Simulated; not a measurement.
**Run report: Yb$_{2}$Sn, single-point calculation**

Yb$_{2}$Sn (P6₃/mmc, 6 atoms in the cell), computed with DFT r2SCAN, scalar-relativistic, plane waves, PAW, no spin polarisation.

The structure derives from an entry of the Crystallography Open Database. Figures and captions count atoms from 1; the log counts them from 0 in places.

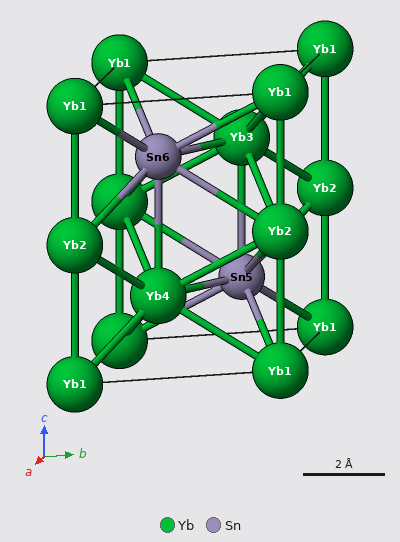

Figure 1. The input geometry (ball-and-stick view of the cell of the calculation, seen slightly off an axis; atoms are numbered from 1 in the order of the input). An atom can appear more than once, as a periodic image. Near neighbours in the periodic cell (some may lie outside the picture): Yb has 6 Sn at 3.58 Å and 8 Yb at 3.54 to 3.58 Å; Yb has 5 Sn at 3.11 to 3.54 Å and 6 Yb at 3.58 Å; Sn has 11 Yb at 3.11 to 3.58 Å.

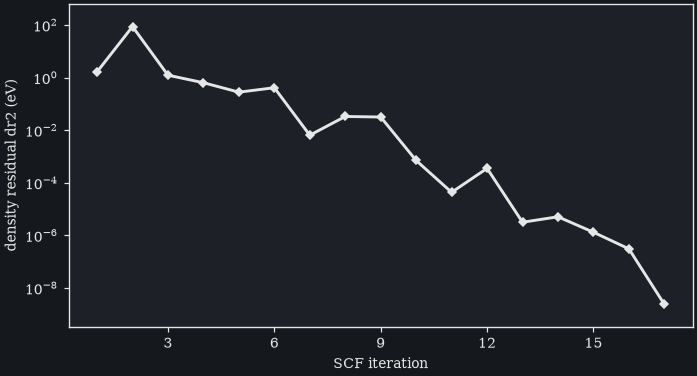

Figure 2. Convergence of the self-consistent field: density residual dr2 against the SCF iteration. The residual falls unevenly and jumps up by a factor of two or more 3 times on the way down.

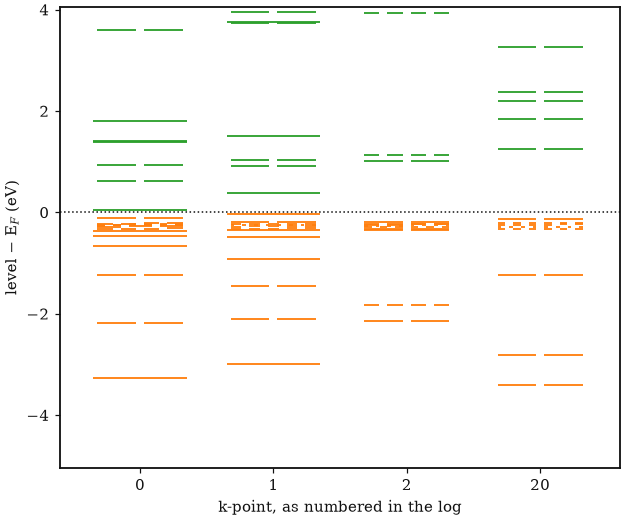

Figure 3. Kohn–Sham levels near the Fermi level (dotted) at the few k-points that the log prints; levels within 0.02 eV of each other stand side by side. The system is metallic on the full mesh.

These pictures come from the run below.

### Input file
```yaml
crystal:
  lattice:
    - [5.38884317, 0.0, 0.0]
    - [-2.69442158, 4.66687508, 0.0]
    - [0.0, 0.0, 7.08646561]
  atoms:
    - { symbol: Yb, position: [0.0, 0.0, 0.0] }
    - { symbol: Yb, position: [0.0, 0.0, 0.5] }
    - { symbol: Yb, position: [0.3333333333, 0.6666666667, 0.75] }
    - { symbol: Yb, position: [0.6666666667, 0.3333333333, 0.25] }
    - { symbol: Sn, position: [0.3333333333, 0.6666666667, 0.25] }
    - { symbol: Sn, position: [0.6666666667, 0.3333333333, 0.75] }
basis:
  ecutwfc: 500
kpoints:
  mp_grid: { grid: [6, 6, 4] }
hamiltonian:
  xc: r2scan
scf:
  occupations: { method: gaussian, width: 0.1 }
output:
  forces: true
  stress: true
  eigenvalues: true
```

Run as:
```bash
dft run input.yaml --threads 8 --pin off --max-ram 14336MiB --backend cpu --events-out ev --progress --plain --runs-dir out
```

### What the program printed
```
Engine: dft, x86_64-unknown-linux-gnu
Pseudopotentials: kind: paw
Pseudopotential: Yb, paw, valence charge 24, recommended cutoff 500 eV (meta_gga), Yb.paw
Pseudopotential: Sn, paw, valence charge 14, recommended cutoff 500 eV (meta_gga), Sn.paw
Functional definition: r2SCAN
  parameter k0 = 0.174
  parameter k1 = 0.065
  parameter a1 = 4.9479
  exchange = r2scan_x(k0 = k0, k1 = k1, a1 = a1)
  correlation = r2scan_c
Crystal: 6 atoms, lattice volume = 178.218 Å³
Basis set: ecut = 500 eV, 4513 PW (Γ), exchange–correlation on 160×160×216 points (64 copies of the dense FFT grid, shifted against one another)
Bands: 75, of which v1, the nominal top of the filled ones, is band 62 counted from 1 (61 counted from 0)
Symmetry: 24 space group operations
Space group: P63/mmc (ITA 194), of the structure as read, at distance tolerance 5.6e-5 Å
k-points: 21 of 144
Non-local potential: Yb, projectors of the file, l = 0: 3, l = 1: 2, l = 2: 2, l = 3: 3
Non-local potential: Sn, projectors of the file, l = 0: 2, l = 1: 2, l = 2: 2, l = 3: 2
PAW form: soft (Blöchl's): semilocal exchange-correlation on the pseudo side does not see the compensation charge
PAW frozen core: Yb, regenerated for the run's functional (the file was generated under x = pbe(κ = 0.804, μ = 0.2195149727645171), c = pbe(β = 0.06672455060314922))
PAW frozen core: Sn, regenerated for the run's functional (the file was generated under x = pbe(κ = 0.804, μ = 0.2195149727645171), c = pbe(β = 0.06672455060314922))
PAW one-centre angular grid: Yb, 2702 points (default); XC on 160 Gauss nodes
PAW one-centre angular grid: Sn, 590 points (default); XC on 249 of its mesh's 2787 points in the sphere
Initial density: superposition of atomic densities (neutral atoms: chi_scale 0, normalization atom), corrected by the library's trained network
Initial wavefunctions: pseudopotential atomic-orbital guess
Functional: x = r2scan, c = r2scan; τ floored in thin density (d = 2e-4 eV/Å³)
SCF iter   1: F=—  HF=-67305.174401 eV  |F-HF|=—  |Δ(HF+E_count)|=         —  Δρ=3.32e-2  dr2=1.66e0  dr2_τ=1.54e-2  ethr=1.77e-3  ⟨swp⟩=6.5  Hψ=6529  notcnv=0  defer=4
preconditioner: auto → Kerker (q_TF=auto, 2.568 Å⁻¹)  [metal: Δε(μ)=0.081 eV  Ē_g=12.388 eV  σ=0.100 eV  W_gap=0.43  n_scr=52 (ndim 8)  ℏωp=30.0 eV  f_vac=0.000  D(μ)=0.97/eV (n_scr^D=2)]
SCF iter   2: F=—  HF=-67308.476992 eV  |F-HF|=—  |Δ(HF+E_count)|=    3.30e0  Δρ=2.34e-1  dr2=8.78e1  dr2_τ=1.00e-1  ethr=1.33e-3  ⟨swp⟩=5.8  Hψ=4197  notcnv=0  defer=196  recentre
SCF iter   3: F=—  HF=-67305.158192 eV  |F-HF|=—  |Δ(HF+E_count)|=    3.32e0  Δρ=2.84e-2  dr2=1.24e0  dr2_τ=1.07e-2  ethr=1.33e-3  ⟨swp⟩=3.7  Hψ=4124  notcnv=0  defer=57
SCF iter   4: F=—  HF=-67305.003746 eV  |F-HF|=—  |Δ(HF+E_count)|=   1.54e-1  Δρ=1.91e-2  dr2=6.42e-1  dr2_τ=1.67e-3  ethr=1.00e-3  ⟨swp⟩=2.4  Hψ=2561  notcnv=0  defer=137
SCF iter   5: F=—  HF=-67304.975322 eV  |F-HF|=—  |Δ(HF+E_count)|=   2.84e-2  Δρ=1.35e-2  dr2=2.81e-1  dr2_τ=3.42e-4  ethr=5.18e-4  ⟨swp⟩=2.1  Hψ=1559  notcnv=0  defer=137
SCF iter   6: F=—  HF=-67304.959161 eV  |F-HF|=—  |Δ(HF+E_count)|=   1.62e-2  Δρ=1.47e-2  dr2=4.14e-1  dr2_τ=3.23e-4  ethr=2.27e-4  ⟨swp⟩=2.0  Hψ=2264  notcnv=0  defer=134
SCF iter   7: F=—  HF=-67304.937283 eV  |F-HF|=—  |Δ(HF+E_count)|=   2.19e-2  Δρ=2.17e-3  dr2=6.47e-3  dr2_τ=2.61e-5  ethr=2.27e-4  ⟨swp⟩=1.8  Hψ=1467  notcnv=0  defer=134
SCF iter   8: F=—  HF=-67304.939349 eV  |F-HF|=—  |Δ(HF+E_count)|=   2.07e-3  Δρ=4.27e-3  dr2=3.34e-2  dr2_τ=5.03e-5  ethr=5.22e-6  ⟨swp⟩=2.0  Hψ=2703  notcnv=0  defer=134
SCF iter   9: F=—  HF=-67304.939407 eV  |F-HF|=—  |Δ(HF+E_count)|=   5.82e-5  Δρ=4.05e-3  dr2=3.18e-2  dr2_τ=1.30e-5  ethr=5.22e-6  ⟨swp⟩=1.0  Hψ=1441  notcnv=0  defer=134
SCF iter  10: F=—  HF=-67304.937495 eV  |F-HF|=—  |Δ(HF+E_count)|=   1.91e-3  Δρ=6.75e-4  dr2=7.07e-4  dr2_τ=2.98e-6  ethr=5.22e-6  ⟨swp⟩=2.0  Hψ=2022  notcnv=0  defer=134
SCF iter  11: F=—  HF=-67304.937409 eV  |F-HF|=—  |Δ(HF+E_count)|=   8.63e-5  Δρ=1.68e-4  dr2=4.36e-5  dr2_τ=4.66e-7  ethr=5.70e-7  ⟨swp⟩=2.0  Hψ=2732  notcnv=0  defer=134
SCF iter  12: F=—  HF=-67304.937562 eV  |F-HF|=—  |Δ(HF+E_count)|=   1.53e-4  Δρ=4.30e-4  dr2=3.55e-4  dr2_τ=1.30e-7  ethr=3.51e-8  ⟨swp⟩=2.0  Hψ=2277  notcnv=0  defer=134
SCF iter  13: F=—  HF=-67304.937545 eV  |F-HF|=—  |Δ(HF+E_count)|=   1.67e-5  Δρ=4.51e-5  dr2=3.17e-6  dr2_τ=4.99e-8  ethr=3.51e-8  ⟨swp⟩=2.0  Hψ=2031  notcnv=0  defer=134
SCF iter  14: F=—  HF=-67304.937545 eV  |F-HF|=—  |Δ(HF+E_count)|=   8.37e-8  Δρ=4.95e-5  dr2=5.11e-6  dr2_τ=4.28e-9  ethr=2.56e-9  ⟨swp⟩=2.0  Hψ=2279  notcnv=0  defer=134
SCF iter  15: F=—  HF=-67304.937545 eV  |F-HF|=—  |Δ(HF+E_count)|=   1.30e-7  Δρ=2.53e-5  dr2=1.32e-6  dr2_τ=1.13e-9  ethr=2.56e-9  ⟨swp⟩=1.0  Hψ=1441  notcnv=0  defer=134
SCF iter  16: F=—  HF=-67304.937545 eV  |F-HF|=—  |Δ(HF+E_count)|=   5.97e-8  Δρ=1.28e-5  dr2=3.08e-7  dr2_τ=2.33e-10  ethr=1.06e-9  ⟨swp⟩=2.3  Hψ=1898  notcnv=0  defer=134
SCF iter  17: F=-67304.937545 eV  HF=-67304.937545 eV  |F-HF|=7.28e-11  |Δ(HF+E_count)|=   1.30e-8  Δρ=9.66e-7  dr2=2.39e-9  dr2_τ=1.58e-10  ethr=8.06e-11  ⟨swp⟩=11.5  Hψ=7818  notcnv=0
SCF 1 converged in 17 iterations: F = -67304.937545 eV  dr2 = 2.39e-9
  greatest PAW one-centre occupation: 0.996 electrons in one spin orbital (limit 2), on the Yb atom at site 3 (counted from 0), in its partial waves of l = 0
SCF converged after 17 iterations
Free energy (F): -67304.937545 eV
Harris-Foulkes:  -67304.937545 eV  (|F-HF|=7.28e-11)
Internal energy: -67304.913148 eV  (E = F + TS)
E sigma→0 (E₀):  -67304.925346 eV
Entropy (-TS):   -0.024396 eV (-4.066 meV/atom)
Fermi energy:    11.944306 eV
--- Per-component energies (eV) ---
  E_band       = -41.830560
  E_kinetic    = 1795.556898
  E_local      = -26134.923869  (includes V_loc(G=0)·N_el)
  E_nonlocal   = 2120.692523
  E_hartree    = 11745.854594
  E_xc         = -1391.041117
  E_vxc        = -1123.971827  (∫ρ·V_xc dr)
  E_paw        = -37780.065996  (= ΣΔE_a)
  E_vpaw       = -260.543661  (= ΣTr[D̂ρ^β])
  E_aug_tail   = 0.000006  (compensation charges beyond the density's cutoff)
  E_vtau       = 69.655445  (kinetic-family band-sum trace: ∫τ·v_τ [+ j·A + Jᵃ·Aᵃ] dr)
  E_ewald      = -17665.853652
  E_core_change = 4.867465  (= ΣΔE_core)
  E_smearing   = -0.024396  (= −TS)
  E_closure    = 0.000000  (closes the sum)
  Σ components = -67304.937545   (vs F -67304.937545, Δ=0.00e0)
--- Forces (eV/Å), atoms counted from 1 ---
  atom   1  Yb    -0.00000000    -0.00000000     0.00000000
  atom   2  Yb     0.00000000     0.00000000    -0.00000000
  atom   3  Yb     0.00000000     0.00000000     0.00000000
  atom   4  Yb    -0.00000000    -0.00000000     0.00000000
  atom   5  Sn     0.00000000     0.00000000     0.00000000
  atom   6  Sn    -0.00000000    -0.00000000     0.00000000
  max |Σ_I F_I| component: 4.63e-18 eV/Å
--- Stress (GPa, compression-positive) ---
       -1.943242       0.000000       0.000000
        0.000000      -1.943242       0.000000
        0.000000       0.000000      -2.612487
  P = ⅓ Tr σ = -2.1663 GPa (-21.663 kbar)
--- Band table (eV; the first three rows and the last of 21) ---
  k-point 0: bands = ["-41.2580", "-41.2454", "-41.1540", "-41.1527", "-13.1784", "-13.1333", "-13.1333", "-13.0236", "-13.0236", "-12.9726", "-12.9726", "-12.9639", "-12.9379", "-12.8853", "-12.8853", "-12.8442", "-9.4704", "-9.4693", "-9.4660", "-9.4660", "-9.4639", "-9.4639", "-9.4596", "-9.4596", "-9.4515", "-9.4515", "3.3019", "4.8218", "8.6660", "9.7559", "9.7559", "10.7025", "10.7025", "11.2727", "11.4788", "11.5678", "11.6112", "11.6112", "11.6209", "11.6289", "11.6469", "11.6636", "11.6636", "11.6710", "11.6840", "11.6840", "11.6892", "11.6892", "11.6904", "11.6928", "11.6928", "11.7064", "11.7089", "11.7101", "11.7101", "11.7148", "11.7148", "11.7232", "11.7302", "11.8254", "11.8254", "11.9875", "12.5618", "12.5618", "12.8800", "12.8800", "13.3227", "13.3443", "13.7378", "15.5443", "15.5443", "15.9958", "15.9958", "16.7650", "16.7650"]
  k-point 1: bands = ["-41.2562", "-41.2473", "-41.1538", "-41.1528", "-13.1403", "-13.1225", "-13.1225", "-13.0524", "-13.0524", "-12.9828", "-12.9471", "-12.9471", "-12.9328", "-12.8928", "-12.8928", "-12.8723", "-9.4688", "-9.4681", "-9.4657", "-9.4657", "-9.4642", "-9.4642", "-9.4583", "-9.4583", "-9.4526", "-9.4526", "3.4892", "4.5535", "8.9510", "9.8482", "9.8482", "10.4887", "10.4887", "11.0262", "11.4507", "11.5932", "11.6198", "11.6198", "11.6226", "11.6330", "11.6391", "11.6600", "11.6653", "11.6653", "11.6768", "11.6768", "11.6835", "11.6835", "11.6872", "11.6872", "11.7001", "11.7005", "11.7019", "11.7019", "11.7139", "11.7154", "11.7157", "11.7157", "11.7204", "11.7518", "11.7518", "11.9055", "12.3250", "12.8573", "12.8573", "12.9687", "12.9687", "13.4418", "15.6742", "15.6742", "15.7037", "15.8861", "15.8861", "16.4006", "16.7034"]
  k-point 2: bands = ["-41.2518", "-41.2518", "-41.1533", "-41.1533", "-13.0928", "-13.0928", "-13.0928", "-13.0928", "-13.0523", "-13.0523", "-12.9146", "-12.9146", "-12.9146", "-12.9146", "-12.9137", "-12.9137", "-9.4671", "-9.4671", "-9.4650", "-9.4650", "-9.4650", "-9.4650", "-9.4554", "-9.4554", "-9.4554", "-9.4554", "3.9824", "3.9824", "9.8030", "9.8030", "10.1155", "10.1155", "10.1155", "10.1155", "11.5953", "11.5953", "11.6231", "11.6231", "11.6444", "11.6444", "11.6446", "11.6446", "11.6446", "11.6446", "11.6734", "11.6734", "11.6734", "11.6734", "11.6881", "11.6881", "11.6881", "11.6881", "11.6967", "11.6967", "11.7123", "11.7123", "11.7208", "11.7208", "11.7208", "11.7208", "11.7456", "11.7456", "12.9595", "12.9595", "13.0786", "13.0786", "13.0786", "13.0786", "15.8736", "15.8736", "15.8736", "15.8736", "16.6442", "16.6442", "16.6442"]
  k-point 20: bands = ["-41.2508", "-41.2508", "-41.1542", "-41.1542", "-13.1495", "-13.1495", "-13.0993", "-13.0993", "-13.0423", "-13.0423", "-12.9377", "-12.9377", "-12.9045", "-12.9045", "-12.8498", "-12.8498", "-9.4812", "-9.4812", "-9.4763", "-9.4763", "-9.4601", "-9.4601", "-9.4561", "-9.4561", "-9.4533", "-9.4533", "4.7540", "4.7540", "8.5303", "8.5303", "9.1229", "9.1229", "10.7082", "10.7082", "11.6049", "11.6049", "11.6082", "11.6082", "11.6187", "11.6187", "11.6444", "11.6444", "11.6458", "11.6458", "11.6514", "11.6514", "11.6551", "11.6551", "11.6862", "11.6862", "11.6873", "11.6873", "11.7040", "11.7040", "11.7311", "11.7311", "11.7381", "11.7381", "11.7384", "11.7384", "11.8091", "11.8091", "13.2005", "13.2005", "13.7749", "13.7749", "14.1295", "14.1295", "14.3115", "14.3115", "15.2106", "15.2106", "16.3544", "16.3544", "16.4670"]
```

### Results in brief

- outcome: converged
- space group (tolerance 0.01 Å): P6₃/mmc (194)
- electrons treated: 124
- free energy: −67304.9375 eV
- Fermi energy: 11.944 eV
- gap on the k-point mesh: none (metallic)
- pressure: −2.17 GPa
- largest force (length of the vector): under 0.001 eV/Å
- hardware: 8 threads of AMD EPYC (Zen 5), 32 GiB of memory available, shared host
- wall time: 2.6 s (CPU time 18 s)
- peak memory: 1.5 GiB
